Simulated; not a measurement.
**WS₂: 6 runs along one coordinate**

System: WS₂ (3 atoms in the cell).
Method: DFT r2SCAN, scalar-relativistic, plane waves, PAW, no spin polarisation.

The 6 runs differ only in the geometry, by a shift of atoms along one path in a fixed cell. The shift s is measured from run 4: S3 moves along the Cartesian direction (−0.71, −0.71, 0.00), and S2 with it in fixed proportion. The structure derives from a Materials Project entry.

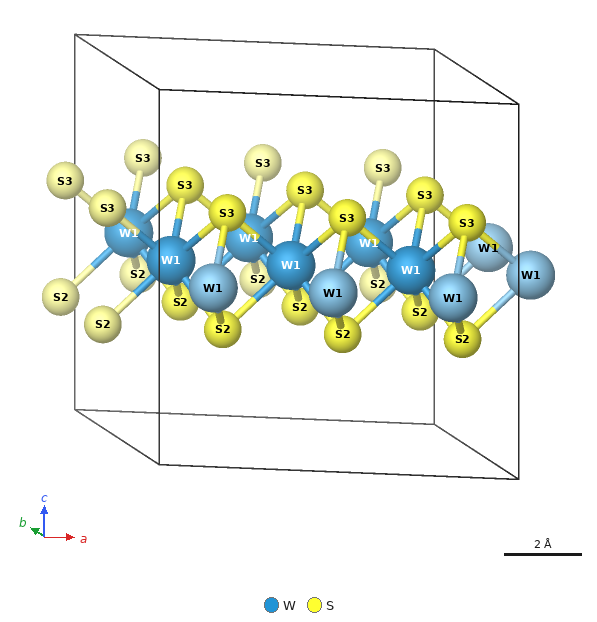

Figure 1. The structure of run 4 (ball-and-stick view of the 3 × 2 repeat of the cell, with the vacuum cut short, seen slightly off an axis; neighbours outside the cell are drawn fainter; atoms are numbered from 1 in the order of the input). An atom can appear more than once, as a periodic image.

**Input of run 4**
```yaml
crystal:
  lattice:
    - [3.1835163552, 0.0, 0.0]
    - [-1.5917581776, 2.7570060369, 0.0]
    - [0.0, 0.0, 16.95057789]
  atoms:
    - { symbol: W, position: [0.3333333333, 0.6666666667, 0.0] }
    - { symbol: S, position: [0.6403901783, 0.3140976088, 0.90799949] }
    - { symbol: S, position: [0.692943155, 0.3525690578, 0.09200051] }
basis:
  ecutwfc: 500
kpoints:
  mp_grid: { grid: [12, 12, 2] }
hamiltonian:
  xc: r2scan
scf:
  occupations: { method: gaussian, width: 0.05 }
output:
  forces: true
  stress: true
  eigenvalues: true
```

Command:
```bash
dft run input.yaml --threads 2 --pin off --max-ram 5120MiB --backend cpu --events-out ev --progress --plain --runs-dir out
```

Run 5 differs from it as follows:
```diff
-    - { symbol: S, position: [0.6403901783, 0.3140976088, 0.90799949] }
-    - { symbol: S, position: [0.692943155, 0.3525690578, 0.09200051] }
+    - { symbol: S, position: [0.6535284225, 0.3237154711, 0.90799949] }
+    - { symbol: S, position: [0.6798049108, 0.3429511956, 0.09200051] }
```

**Results, with one run withheld**

```csv
run,shift s of S3 (Å),"free energy per atom, from the lowest run given (meV)",pressure (GPa),gap on the mesh (eV),force along the path (eV/Å)
1,−0.1875,214.06,1.59,1.71,5.288
2,−0.1500,152.54,1.14,1.75,4.553
3,−0.0375,23.93,0.21,1.85,2.296
4,0.0000,0.00,0.04,1.87,1.533
5,0.0375,?,?,?,?
6,0.2250,57.37,0.45,1.82,−3.055
```

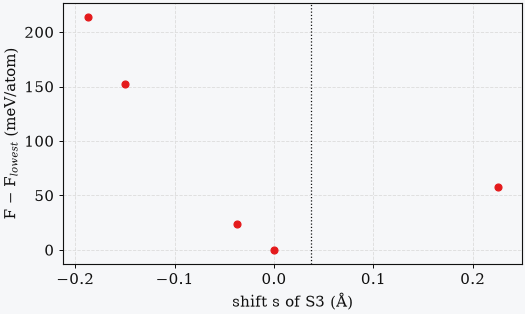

Figure 2. Free energy per atom of the runs given; the dotted line marks run 5.

What should run 5 give?

A cubic polynomial in the coordinate, fitted to the 5 runs given, misses them by at most 0.03 meV per atom. With x = s + 0.0300, it reads F = 18.408 − 715.57 x + 3367.7 x² + 147.67 x³ (meV per atom). At run 5 it gives −14.50 meV per atom, and the run itself gives −14.37. The slope of the fit gives a force −dF/ds of 0.777 eV/Å along the path (summed over the atoms that move), and the printed forces give 0.767 eV/Å. The fit has its minimum at s = 0.0755 Å. The gap on the mesh lies between 1.71 eV (run 1) and 1.88 eV (run 5); run 5 has 1.88 eV. These are gaps of this functional on this mesh, which can miss the band edges; they aren't the measured gap.

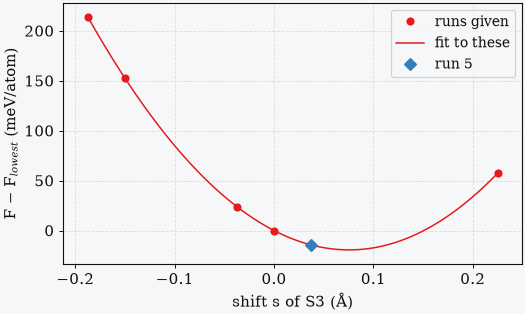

Figure 3. The fit and the withheld run.

**Output, shortened to warnings, some set-up lines, iterations and results (run 5)**
```
Basis set: ecut = 500 eV, 3775 PW (Γ), exchange–correlation on 96×96×500 points (64 copies of the dense FFT grid, shifted against one another)
Symmetry: 1 space group operations
k-points: 148 of 288 (time reversal used)
Initial density: superposition of atomic densities (neutral atoms: chi_scale 0, normalization atom), corrected by the library's trained network
[...]
SCF iter   1: F=—  HF=-12211.527923 eV  |F-HF|=—  |Δ(HF+E_count)|=         —  Δρ=4.95e-3  dr2=3.53e-2  dr2_τ=8.49e-2  ethr=1.77e-3  ⟨swp⟩=9.3  Hψ=18197  notcnv=0
SCF iter   2: F=—  HF=-12211.609774 eV  |F-HF|=—  |Δ(HF+E_count)|=   8.19e-2  Δρ=4.82e-3  dr2=9.87e-2  dr2_τ=5.90e-3  ethr=1.36e-4  ⟨swp⟩=3.7  Hψ=7350  notcnv=0
SCF iter   3: F=—  HF=-12211.595752 eV  |F-HF|=—  |Δ(HF+E_count)|=   1.40e-2  Δρ=2.06e-3  dr2=3.18e-3  dr2_τ=3.16e-4  ethr=1.36e-4  ⟨swp⟩=3.0  Hψ=4523  notcnv=0
SCF iter   4: F=—  HF=-12211.599208 eV  |F-HF|=—  |Δ(HF+E_count)|=   3.46e-3  Δρ=5.03e-4  dr2=4.30e-4  dr2_τ=5.80e-5  ethr=1.22e-5  ⟨swp⟩=2.5  Hψ=5174  notcnv=0
SCF iter   5: F=—  HF=-12211.599278 eV  |F-HF|=—  |Δ(HF+E_count)|=   7.07e-5  Δρ=1.20e-4  dr2=3.79e-5  dr2_τ=1.47e-6  ethr=1.66e-6  ⟨swp⟩=2.9  Hψ=5269  notcnv=0
SCF iter   6: F=—  HF=-12211.599290 eV  |F-HF|=—  |Δ(HF+E_count)|=   1.15e-5  Δρ=4.13e-5  dr2=1.70e-5  dr2_τ=2.15e-7  ethr=1.46e-7  ⟨swp⟩=2.4  Hψ=3785  notcnv=0
SCF iter   7: F=—  HF=-12211.599289 eV  |F-HF|=—  |Δ(HF+E_count)|=   1.14e-6  Δρ=2.80e-5  dr2=3.39e-6  dr2_τ=6.77e-8  ethr=6.52e-8  ⟨swp⟩=2.0  Hψ=2949  notcnv=0
SCF iter   8: F=—  HF=-12211.599290 eV  |F-HF|=—  |Δ(HF+E_count)|=   1.02e-6  Δρ=9.32e-6  dr2=2.79e-7  dr2_τ=3.97e-9  ethr=1.31e-8  ⟨swp⟩=2.1  Hψ=3075  notcnv=0
SCF iter   9: F=-12211.599290 eV  HF=-12211.599290 eV  |F-HF|=4.90e-9  |Δ(HF+E_count)|=   1.43e-7  Δρ=2.29e-6  dr2=6.31e-9  dr2_τ=4.04e-10  ethr=3.85e-10  ⟨swp⟩=8.0  Hψ=14216 …
SCF 1 converged in 9 iterations: F = -12211.599290 eV  dr2 = 6.31e-9
SCF converged after 9 iterations
Free energy (F): -12211.599290 eV
Harris-Foulkes:  -12211.599290 eV  (|F-HF|=4.90e-9)
Internal energy: -12211.599290 eV  (E = F + TS)
E sigma→0 (E₀):  -12211.599290 eV
Fermi energy:    1.064488 eV
--- Per-component energies (eV) ---
  E_band       = -487.699140
  E_kinetic    = 666.180605
  E_local      = -12404.193535  (includes V_loc(G=0)·N_el)
  E_nonlocal   = 57.705416
  E_hartree    = 5881.753153
  E_xc         = -433.038759
  E_vxc        = -449.830689  (∫ρ·V_xc dr)
  E_paw        = -9812.178136  (= ΣΔE_a)
  E_vpaw       = -143.568010  (= ΣTr[D̂ρ^β])
  E_aug_tail   = -0.000047  (compensation charges beyond the density's cutoff)
  E_vtau       = 22.500501  (kinetic-family band-sum trace: ∫τ·v_τ [+ j·A + Jᵃ·Aᵃ] dr)
  E_ewald      = 3832.979496
  E_core_change = -0.807482  (= ΣΔE_core)
  E_smearing   = -0.000000  (= −TS)
  E_closure    = 0.000000  (closes the sum)
  Σ components = -12211.599290   (vs F -12211.599290, Δ=0.00e0)
--- Forces (eV/Å), atoms counted from 1 ---
  atom   1  W      0.02346889    -0.00000090    -0.00070104
  atom   2  S      0.25940214     0.27113361     0.00619238
  atom   3  S     -0.28286910    -0.27114067    -0.00546493
  max |Σ_I F_I| component: 2.64e-5 eV/Å
--- Stress (GPa, compression-positive) ---
       -0.092416       0.001896      -0.910693
        0.001896      -0.092432      -0.910693
       -0.910693      -0.910693      -0.019629
  P = ⅓ Tr σ = -0.0682 GPa (-0.682 kbar)
```

Notes: Spin–orbit coupling is left out, which matters for W.

Cost: 6 timed runs behind this (r2SCAN single point; inputs of 3 atoms) took 32 to 39 s of wall time each (median 33 s), on 2 threads of Intel Xeon Platinum 8488C (Sapphire Rapids). The hosts were shared, and the program was a development build.
